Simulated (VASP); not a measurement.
# Counting the atoms in a cell of ErIn₃

ErIn₃ in the cubic space group Pm3̄m, a = 4.538 Å. This is the relaxed structure, by PBEsol in VASP.

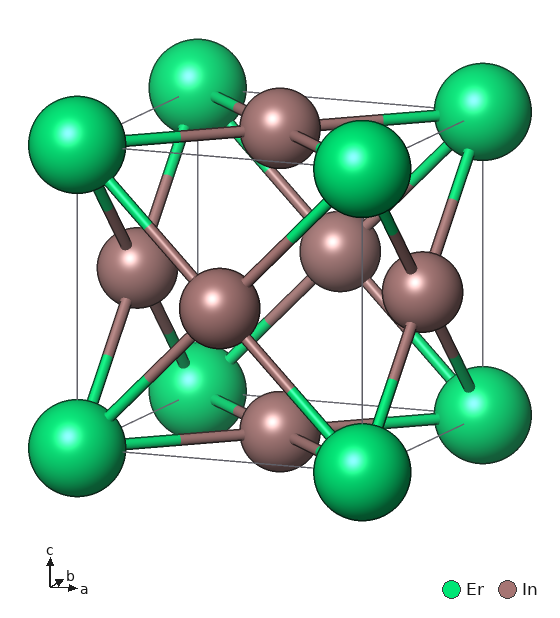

The picture shows more atoms than one cell owns: a corner is shared by eight cells, an edge by four and a face by two. That gives:

| element | place | drawn | share of each | atoms |
| --- | --- | --- | --- | --- |
| Er | at a corner | 8 | 1/8 | 1 |
| In | on a face | 6 | 1/2 | 3 |

So the cell holds 1 Er and 3 In, which is one formula unit of ErIn₃.

Its volume is 93.43 Å³ and the atoms in it weigh 511.71 u, so the density is 511.71 × 1.6605 / 93.43 = 9.09 g/cm³.

The run (VASP, cell relaxation, PBEsol, spin-polarised, ErIn3, 4 atoms, k-mesh 12×12×12, cutoff 450 eV) took 60 s on 8 MPI ranks of AMD EPYC 9R45 (Zen 5), shared host.
